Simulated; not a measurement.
SnF$_{4}$: band-structure calculation

- system: SnF$_{4}$ (I4/mmm, 5 atoms in the cell)
- method: DFT r2SCAN+D3(BJ), scalar-relativistic, plane waves, PAW, no spin polarisation

The structure derives from an entry of the Crystallography Open Database. Figures and captions count atoms from 1; the log counts them from 0 in places.

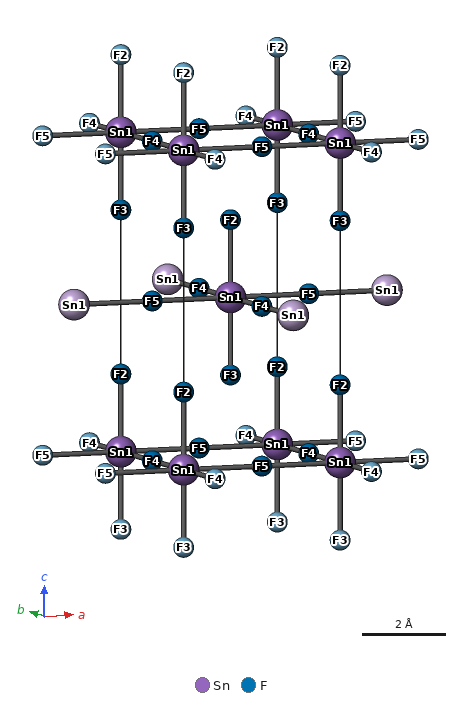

Fig. 1: The structure (ball-and-stick view of the cell 2 times as large as that of the calculation, set on its symmetry axes, seen slightly off an axis; neighbours outside the cell are drawn fainter; atoms are numbered from 1 in the order of the input). An atom can appear more than once, as a periodic image.

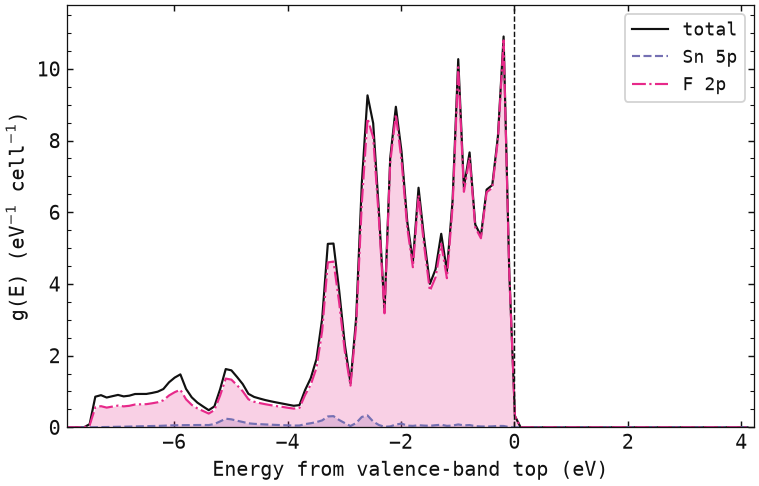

Fig. 2: Density of states (projected on Löwdin-orthogonalised atomic shells), with energies from the valence-band top. There is a gap of 4.22 eV on the k-point mesh. The curves stop near 2.0 eV above the Fermi level, where the computed bands end.

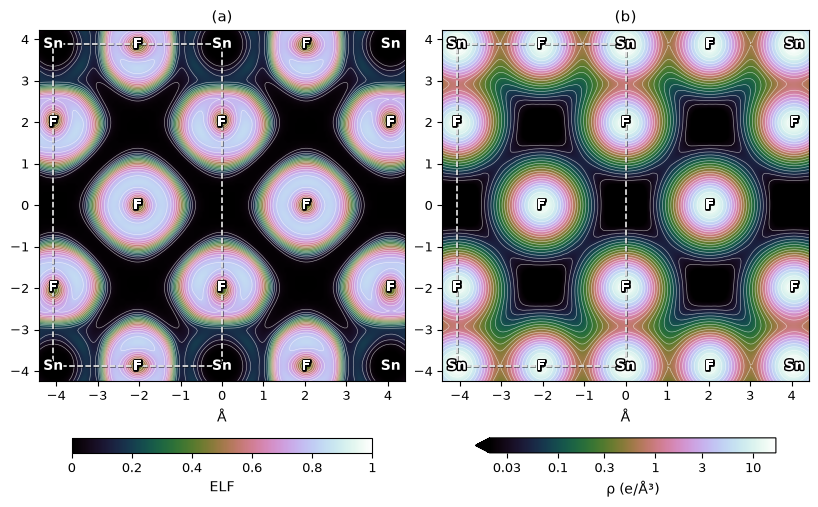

Fig. 3: (a) electron localisation function; (b) valence electron density on the (010) plane of the conventional cell. The section cuts through Sn and F sites. Sn–F (1.89 Å): ρ is about 0.9 e/Å³ halfway; the ELF is about 0.25 at the midpoint. Sn–F (2.03 Å): ρ is about 0.59 e/Å³ halfway; the ELF is about 0.15 at the midpoint. Away from the nuclei the density in this plane falls to 0.009 e/Å³ at its lowest. Core electrons are frozen (PAW), so the fields are smoothed inside the atomic spheres.

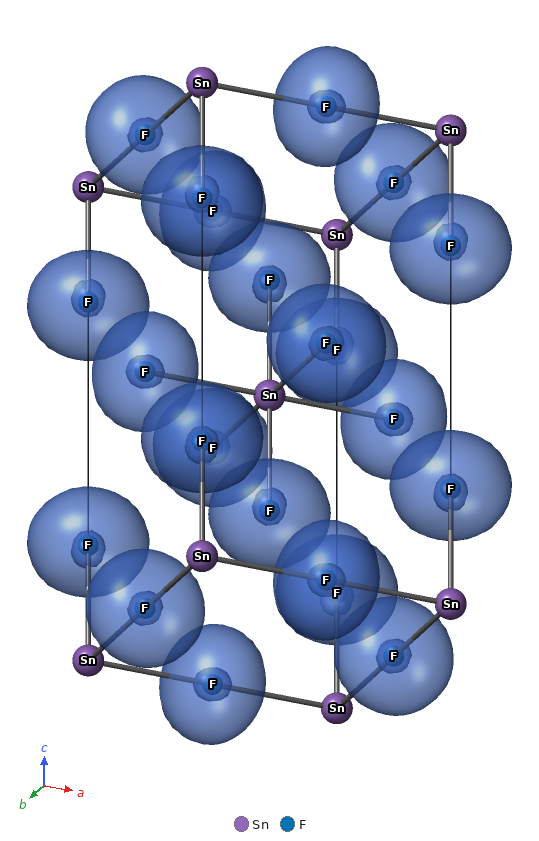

Fig. 4: Isosurface of the ELF at 0.65 (blue), seen at an oblique angle. Only the valence region is drawn (cores and ρ < 0.01 e/Å³ removed). Sticks mark near contacts. The outline is the cell set on symmetry axes. Values along the shortest contacts: Sn–F (1.89 Å): the ELF is about 0.25 at the midpoint. Sn–F (2.03 Å): the ELF is about 0.15 at the midpoint.

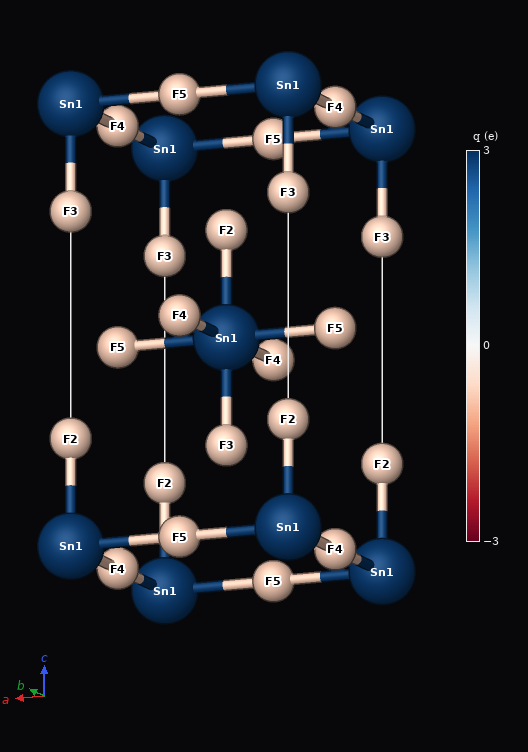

Fig. 5: Bader charges, as the colour of each atom (ball-and-stick view of the cell 2 times as large as that of the calculation, set on its symmetry axes, seen at an oblique angle; atoms are numbered from 1 in the order of the input). By element: Sn +2.88 and F −0.75 to −0.69 e.

The input and output of the run follow.

Input file
```yaml
crystal:
  lattice:
    - [-2.0344985341, 2.0344985341, 3.8814925453]
    - [2.0344985341, -2.0344985341, 3.8814925453]
    - [2.0344985341, 2.0344985341, -3.8814925453]
  atoms:
    - { symbol: Sn, position: [0.0, 0.0, 0.0] }
    - { symbol: F, position: [0.2431165504, 0.2431165504, 0.0] }
    - { symbol: F, position: [0.7568834496, 0.7568834496, 0.0] }
    - { symbol: F, position: [0.5, 0.0, 0.5] }
    - { symbol: F, position: [0.0, 0.5, 0.5] }
basis:
  ecutwfc: 500
kpoints:
  mp_grid: { grid: [8, 8, 8] }
  band_path:
    path:
      - [[0.0, 0.0, 0.0], [0.0, 0.0, 0.5], [0.25, 0.25, 0.25], [0.0, 0.5, 0.0], [0.0, 0.0, 0.0], [0.5, 0.5, -0.5], [0.31868427, 0.68131573, -0.31868427]]
      - [[-0.31868427, 0.31868427, 0.31868427], [0.0, 0.0, 0.0]]
      - [[0.0, 0.0, 0.5], [-0.13736853, 0.13736853, 0.5]]
      - [[0.5, 0.5, -0.13736853], [0.5, 0.5, -0.5]]
    npoints: 14
hamiltonian:
  xc: r2scan
  dispersion: d3bj
scf:
  occupations: { method: gaussian, width: 0.02 }
  n_extra_bands: 12
output:
  forces: true
  stress: true
  eigenvalues: true
  populations: true
  dos: { projected: true, de: 0.02, nscf_kmesh: { grid: [12, 12, 12] } }
  bader: true
  write_density: true
  write_potential: true
  elf: true
  volumetric_format: npy
```

Launched with:
```bash
dft run input.yaml --threads 2 --pin off --max-ram 5120MiB --backend cpu --events-out ev --progress --plain --runs-dir out
```

What the program printed
```
Warning: the engine holds no damping parameters fitted to this dispersion correction and functional, so the run takes those fitted to r2scan beside the three-body term, which d3bj leaves out (hamiltonian.dispersion, under Limitations)
scf.n_extra_bands = 12 over 21 filled bands (N_el = 42.0): the run solves 33 bands
Engine: dft, x86_64-unknown-linux-gnu
Pseudopotentials: kind: paw
Pseudopotential: Sn, paw, valence charge 14, recommended cutoff 500 eV (meta_gga), Sn.paw
Pseudopotential: F, paw, valence charge 7, recommended cutoff 500 eV (meta_gga), F.paw
Functional definition: r2SCAN
  parameter k0 = 0.174
  parameter k1 = 0.065
  parameter a1 = 4.9479
  exchange = r2scan_x(k0 = k0, k1 = k1, a1 = a1)
  correlation = r2scan_c
Crystal: 5 atoms, lattice volume = 64.265 Å³
Basis set: ecut = 500 eV, 1639 PW (Γ), exchange–correlation on 144×144×144 points (64 copies of the dense FFT grid, shifted against one another)
Bands: 33, of which v1, the nominal top of the filled ones, is band 21 counted from 1 (20 counted from 0)
Symmetry: 16 space group operations
Space group: I4/mmm (ITA 139), of the structure as read, at distance tolerance 4.0e-5 Å
k-points: 59 of 512
Non-local potential: Sn, projectors of the file, l = 0: 2, l = 1: 2, l = 2: 2, l = 3: 2
Non-local potential: F, projectors of the file, l = 0: 2, l = 1: 2, l = 2: 1
PAW form: soft (Blöchl's): semilocal exchange-correlation on the pseudo side does not see the compensation charge
PAW frozen core: Sn, regenerated for the run's functional (the file was generated under x = pbe(κ = 0.804, μ = 0.2195149727645171), c = pbe(β = 0.06672455060314922))
PAW frozen core: F, regenerated for the run's functional (the file was generated under x = pbe(κ = 0.804, μ = 0.2195149727645171), c = pbe(β = 0.06672455060314922))
PAW one-centre angular grid: Sn, 590 points (default); XC on 249 of its mesh's 2787 points in the sphere
PAW one-centre angular grid: F, 302 points (default); XC on 160 Gauss nodes
Initial density: superposition of atomic densities (neutral atoms: chi_scale 0, normalization atom), corrected by the library's trained network
Initial wavefunctions: pseudopotential atomic-orbital guess
Functional: x = r2scan, c = r2scan; τ floored in thin density (d = 2e-4 eV/Å³)
SCF iter   1: F=—  HF=-9279.396001 eV  |F-HF|=—  |Δ(HF+E_count)|=         —  Δρ=1.18e-2  dr2=7.83e-2  dr2_τ=1.57e-1  ethr=1.77e-3  ⟨swp⟩=6.2  Hψ=9500  notcnv=0  defer=81
preconditioner: auto → none  [insulator: Δε(μ)=4.439 eV  Ē_g=26.276 eV  σ=0.020 eV  W_gap=1.00  n_scr=14 (ndim 8)  ℏωp=30.0 eV  f_vac=0.092  D(μ)=0.00/eV (n_scr^D=0)  ε∞_Penn≈2.3]
SCF iter   2: F=—  HF=-9279.438671 eV  |F-HF|=—  |Δ(HF+E_count)|=   4.27e-2  Δρ=7.45e-3  dr2=1.27e-2  dr2_τ=2.85e-3  ethr=1.86e-4  ⟨swp⟩=3.0  Hψ=4148  notcnv=0  defer=445
SCF iter   3: F=—  HF=-9279.436524 eV  |F-HF|=—  |Δ(HF+E_count)|=   2.15e-3  Δρ=2.62e-3  dr2=2.23e-3  dr2_τ=2.99e-4  ethr=3.03e-5  ⟨swp⟩=2.8  Hψ=2886  notcnv=0  defer=445
SCF iter   4: F=—  HF=-9279.436335 eV  |F-HF|=—  |Δ(HF+E_count)|=   1.89e-4  Δρ=1.25e-3  dr2=6.30e-4  dr2_τ=5.53e-5  ethr=5.31e-6  ⟨swp⟩=2.0  Hψ=2250  notcnv=0  defer=445
SCF iter   5: F=—  HF=-9279.436187 eV  |F-HF|=—  |Δ(HF+E_count)|=   1.48e-4  Δρ=1.90e-4  dr2=1.10e-5  dr2_τ=1.50e-6  ethr=1.50e-6  ⟨swp⟩=2.0  Hψ=2290  notcnv=0  defer=445
SCF iter   6: F=—  HF=-9279.436186 eV  |F-HF|=—  |Δ(HF+E_count)|=   1.11e-6  Δρ=4.57e-5  dr2=5.53e-7  dr2_τ=1.10e-7  ethr=2.63e-8  ⟨swp⟩=2.5  Hψ=2540  notcnv=0  defer=445
SCF iter   7: F=-9279.436186 eV  HF=-9279.436186 eV  |F-HF|=3.41e-9  |Δ(HF+E_count)|=   1.52e-7  Δρ=7.46e-6  dr2=2.62e-8  dr2_τ=2.47e-9  ethr=2.38e-10  ⟨swp⟩=14.6  Hψ=15356  notcnv=0
SCF 1 converged in 7 iterations: F = -9279.436186 eV  dr2 = 2.62e-8
  greatest PAW one-centre occupation: 0.996 electrons in one spin orbital (limit 2), on the Sn atom at site 0 (counted from 0), in its partial waves of l = 2
NSCF: frozen V_eff on 130 k-points
NSCF: frozen V_eff on 163 k-points
SCF converged after 7 iterations
Free energy (F): -9279.436186 eV
Harris-Foulkes:  -9279.436186 eV  (|F-HF|=3.41e-9)
Internal energy: -9279.436186 eV  (E = F + TS)
E sigma→0 (E₀):  -9279.436186 eV
Fermi energy:    4.316536 eV
--- Per-component energies (eV) ---
  E_band       = -329.830361
  E_kinetic    = 1019.716392
  E_local      = -3383.853695  (includes V_loc(G=0)·N_el)
  E_nonlocal   = 262.541025
  E_hartree    = 1478.929754
  E_xc         = -685.562366
  E_vxc        = -561.361606  (∫ρ·V_xc dr)
  E_paw        = -4986.864481  (= ΣΔE_a)
  E_vpaw       = -664.878936  (= ΣTr[D̂ρ^β])
  E_aug_tail   = 0.003885  (compensation charges beyond the density's cutoff)
  E_vtau       = 40.146789  (kinetic-family band-sum trace: ∫τ·v_τ [+ j·A + Jᵃ·Aᵃ] dr)
  E_ewald      = -2984.694024
  E_disp       = -0.262430  (pairwise vdW)
  E_core_change = 0.609754  (= ΣΔE_core)
  E_smearing   = -0.000000  (= −TS)
  E_closure    = 0.000000  (closes the sum)
  Σ components = -9279.436186   (vs F -9279.436186, Δ=0.00e0)
--- Forces (eV/Å), atoms counted from 1 ---
  atom   1  Sn    -0.00000000     0.00000000     0.00000000
  atom   2  F      0.00000000    -0.00000000     0.00133515
  atom   3  F      0.00000000     0.00000000    -0.00133515
  atom   4  F      0.00000000     0.00000000     0.00000000
  atom   5  F      0.00000000     0.00000000     0.00000000
  max |Σ_I F_I| component: 2.17e-19 eV/Å
--- Stress (GPa, compression-positive) ---
       -0.011402       0.000000       0.000000
        0.000000      -0.011402       0.000000
        0.000000      -0.000000       0.044806
  P = ⅓ Tr σ = 0.0073 GPa (0.073 kbar)
--- Band table (eV; the first three rows and the last of 59) ---
  k-point 0: bands = ["-21.0553", "-21.0058", "-20.2210", "-18.7751", "-17.3150", "-17.1648", "-17.1648", "-16.1377", "-15.6101", "-2.9883", "-2.9883", "-1.5652", "-0.6273", "0.1097", "0.1097", "0.1528", "1.0001", "1.0001", "1.0629", "1.9955", "1.9955", "6.4264", "15.0348", "16.0871", "16.0871", "17.5208", "18.3626", "19.3797", "19.4407", "20.4122", "20.4122", "24.4525", "26.1429"]
  k-point 1: bands = ["-20.9794", "-20.9266", "-20.2054", "-18.7977", "-17.3202", "-17.1676", "-17.1664", "-16.3472", "-15.6765", "-3.5314", "-2.6234", "-1.4430", "-0.1332", "-0.0506", "-0.0377", "0.1923", "0.9982", "1.1622", "1.1631", "1.7270", "1.9998", "6.9260", "15.1013", "15.4672", "16.1500", "16.9925", "18.6390", "19.1520", "19.6250", "20.2601", "21.1064", "25.1484", "25.6294"]
  k-point 2: bands = ["-20.7717", "-20.7228", "-20.1684", "-18.8515", "-17.3328", "-17.1745", "-17.1704", "-16.8574", "-15.8506", "-4.4054", "-1.7086", "-1.1044", "-0.4219", "-0.3580", "0.4040", "0.6054", "0.8032", "1.1936", "1.4137", "1.5719", "2.0021", "8.1845", "14.0520", "14.7157", "15.8815", "16.8048", "18.6339", "18.9482", "20.0753", "20.7891", "22.6353", "23.4324", "25.7095"]
  k-point 58: bands = ["-21.0608", "-21.0269", "-19.9170", "-19.1004", "-17.3145", "-17.1600", "-17.1600", "-16.1385", "-15.6081", "-3.1311", "-3.1311", "-1.1502", "-0.5376", "0.0375", "0.0375", "0.1145", "0.2990", "1.2184", "1.2184", "2.0612", "2.0612", "7.6780", "13.7133", "16.0281", "16.6156", "16.6156", "17.8969", "20.5062", "20.5062", "20.6498", "21.6460", "22.9691", "25.2469"]
--- Löwdin populations: 5 sites ---
  site symbol       q [e]
     0     Sn     11.8079
     1      F      7.5121
     2      F      7.5121
     3      F      7.4960
     4      F      7.4960
  spilling = 0.004189 (of n_electrons = 42.000000)
--- Bader charges: 5 sites ---
  site symbol  charge [e]  shift [e]
     0     Sn      2.8787     0.0180
     1      F     -0.6924     0.0047
     2      F     -0.6924     0.0047
     3      F     -0.7469     0.0043
     4      F     -0.7469     0.0043
  estimated error of the sums over rays = 1.7e-4 e
```

File bader_charges.tsv
```
# site	symbol	x_ang	y_ang	z_ang	partial_charge_e	electrons	volume_ang3	relative_density_drop	shared_charge_e	partial_wave_shift_e
# quadrature_error_electrons = 1.7e-4
0	Sn	0.0000	0.0000	0.0000	2.87874	47.12126	9.34	-	2.87874	0.01800
1	F	0.0000	0.0000	1.8873	-0.69243	9.69243	14.23	-	-0.69243	0.00475
2	F	0.0000	0.0000	5.8757	-0.69243	9.69243	14.23	-	-0.69243	0.00475
3	F	0.0000	2.0345	0.0000	-0.74694	9.74694	13.23	-	-0.74694	0.00425
4	F	2.0345	0.0000	0.0000	-0.74694	9.74694	13.23	-	-0.74694	0.00425
```

Summary

```json
{"quantity": "outcome", "value": "converged"}
{"quantity": "space group (tolerance 0.01 Å)", "value": "I4/mmm (139)"}
{"quantity": "electrons treated", "value": "42"}
{"quantity": "free energy", "value": "−9279.4362 eV"}
{"quantity": "Fermi energy", "value": "4.317 eV"}
{"quantity": "gap on the k-point mesh", "value": "4.22 eV"}
{"quantity": "gap on the band path", "value": "4.22 eV"}
{"quantity": "pressure", "value": "0.01 GPa"}
{"quantity": "largest force (length of the vector)", "value": "0.001 eV/Å"}
{"quantity": "hardware", "value": "2 threads of AMD EPYC (Zen 3), 189 GiB of memory available, shared host"}
{"quantity": "wall time", "value": "97 s (CPU time 3.2 min)"}
{"quantity": "peak memory", "value": "0.67 GiB"}
```

Remarks

Notes on the run: the dispersion correction has no parameters fitted for this combination and takes those fitted for r2SCAN with other terms.
